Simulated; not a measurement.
# Neighbours in BiPO₄, shell by shell

BiPO₄, monoclinic, space group P2₁/m (No. 11); a = 4.722 Å, b = 7.198 Å, c = 4.730 Å and β = 95.5°. This is the relaxed structure, by PBEsol.

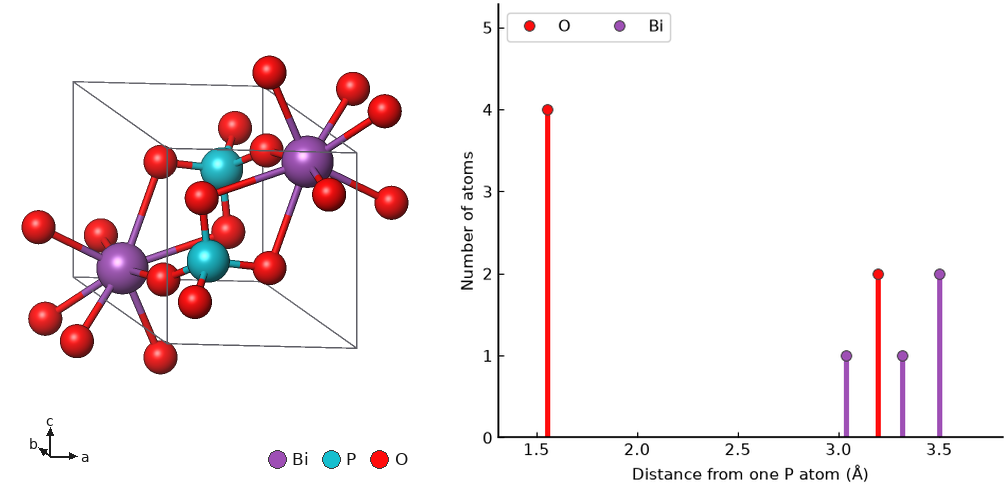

Counting outward from one P, the atoms come in shells: 4 O at 1.55 Å, 1 Bi at 3.04 Å, 2 O at 3.19 Å and 1 Bi at 3.32 Å. These are the distances at which a pair distribution function of the crystal peaks.

| distance (Å) | element | atoms |
| --- | --- | --- |
| 1.551 | O | 4 |
| 3.039 | Bi | 1 |
| 3.195 | O | 2 |
| 3.316 | Bi | 1 |
| 3.501 | Bi | 2 |

The run says nothing on whether this crystal structure is the stable one.

The run (cell relaxation, PBEsol, BiPO4, 12 atoms, k-mesh 6×4×6, cutoff 420 eV) took 83 s on 4 threads of Arm Neoverse V1, shared host.
